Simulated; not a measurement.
# How far exchange reaches in CrCl₃

CrCl₃ (space group R3̄, No. 148), a = 5.996 Å and c = 17.885 Å. The couplings belong to the ferromagnetic state, computed with LDA+U (a plane-wave cutoff of 420 eV and 6 × 6 × 6 k-points), with U = 3.5 eV on Cr d; the moments are 2.82 μB on Cr, counted near the atoms alone. They come from small turns of the moments, whose directions were held while everything else could respond. Energies follow E = −Σ J(ij) e(i)·e(j) over all i ≠ j (each pair enters twice) with unit vectors e; J > 0 favours parallel moments.

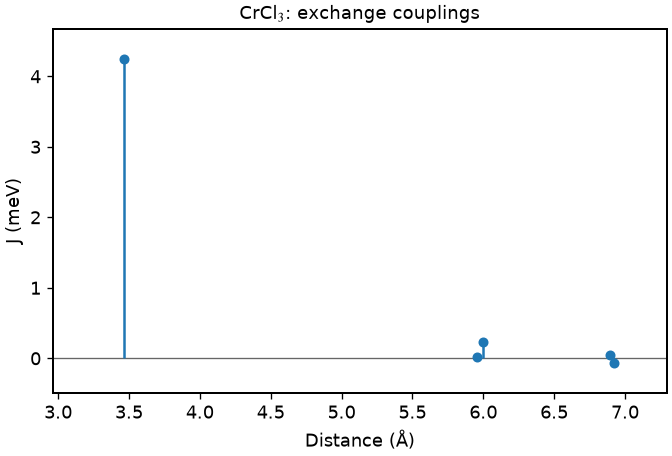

The couplings that matter, and how the neighbours point in this state:

| distance (Å) | parallel neighbours | antiparallel neighbours | J (meV) |
| --- | --- | --- | --- |
| 3.46 | 3 | 0 | 4.24 |
| 6.00 | 6 | 0 | 0.24 |

**What is the strongest coupling?** Pairs Cr–Cr at 3.46 Å (3 neighbours) have the strongest coupling: 4.24 meV, which favours parallel moments.

**Add up the couplings of one atom, with a plus sign for parallel and a minus sign for antiparallel neighbours. Which ordering temperature does mean-field theory give?** The sum is 14.2 meV. Mean-field theory for classical spins gives T = 2 × 14.2 meV / (3 k_B) = 110 K. But these couplings join the atoms only into layers, and an isotropic model of layers alone has no transition above 0 K; weak couplings between them and anisotropy decide the real one.

As a check, the couplings were set against total energies of other collinear orders: the costliest of the three lies 24.3 meV a magnetic atom above this state in self-consistent runs, and 25.6 meV by the couplings. The real crystal has ferromagnetic layers that alternate in direction below about 14 K (arXiv:2005.14559); the couplings found here favour parallel layers instead, against experiment. The cell is a computed one from the Materials Project, not a measured one.

Wall times of the underlying runs (LDA+U, spin-polarised, CrCl3, cutoff 420 eV), all on 4 threads of Arm Neoverse V2, shared host:

| run | atoms | k-mesh | wall time |
| --- | --- | --- | --- |
| SCF | 8 | 6×6×6 | 19 s |
| SCF | 16 | 3×6×6 | 16 s |
| SCF | 16 | 6×6×3 | 36 s |
| SCF, exchange couplings and bands, from a saved state | 8 | 6×6×6 | 5 min |

Each time is that of one step. Some steps read the files of earlier runs, which need not all be listed here.
